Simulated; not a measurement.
# Reflectivity of Tl

Tl (space group P6₃/mmc, No. 194), with a = 3.456 Å and c = 5.525 Å. The program computed the response with r²SCAN, for independent particles, on a mesh of 12 × 12 × 6 k-points. The carriers enter as a Drude term with a damping of 0.05 eV, which is set by hand. The field points along the optic axis.

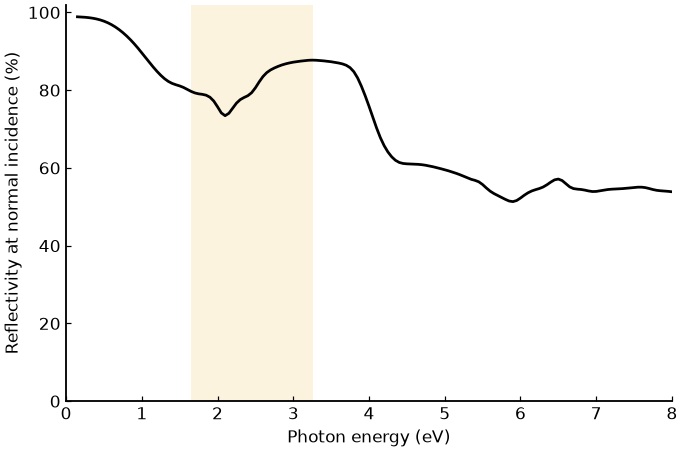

At 0.5 eV the metal reflects 98 % of the light. Within the visible range (shaded) the value runs between 73 and 88 %. It stays above one half up to 8 eV. The carriers alone would have a plasma energy of 8.9 eV; transitions between bands shape the curve as well.

Local fields are left out. Spin–orbit coupling, sizeable for Tl, isn't included.

Run time: 85 s on 4 threads of Arm Neoverse V1, shared host (SCF and optical response, r2SCAN, Tl, 2 atoms, k-mesh 10×10×6, cutoff 500 eV, dense mesh 12×12×6).
